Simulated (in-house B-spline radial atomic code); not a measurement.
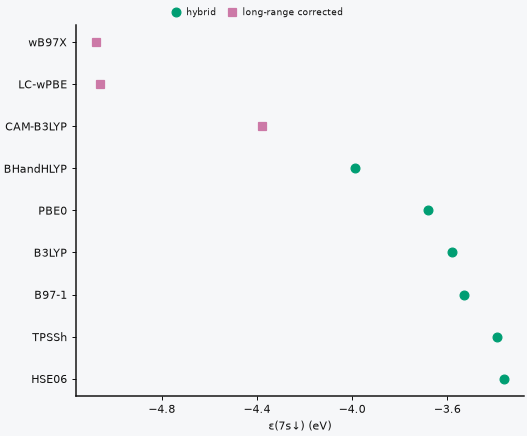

The neutral berkelium atom; electrons: [Rn] 5f9 7s2 (high spin). All runs are non-relativistic, spin-polarised and spherical, computed with an in-house B-spline radial code. The plot shows the eigenvalue (eV) of the 7s down orbital by 9 methods.

Question: Rank the methods.

Answer: The deepest is wB97X (−5.08) and the shallowest HSE06 (−3.36), a spread of 1.71 eV. In order (eV): wB97X (−5.08), LC-wPBE (−5.06), CAM-B3LYP (−4.38), BHandHLYP (−3.99), PBE0 (−3.68), B3LYP (−3.58), B97-1 (−3.53), TPSSh (−3.39), HSE06 (−3.36).

Timing: 9 timed runs behind this took 1.1 to 11 s of wall time each (median 1.5 s), on one thread (processor not recorded).
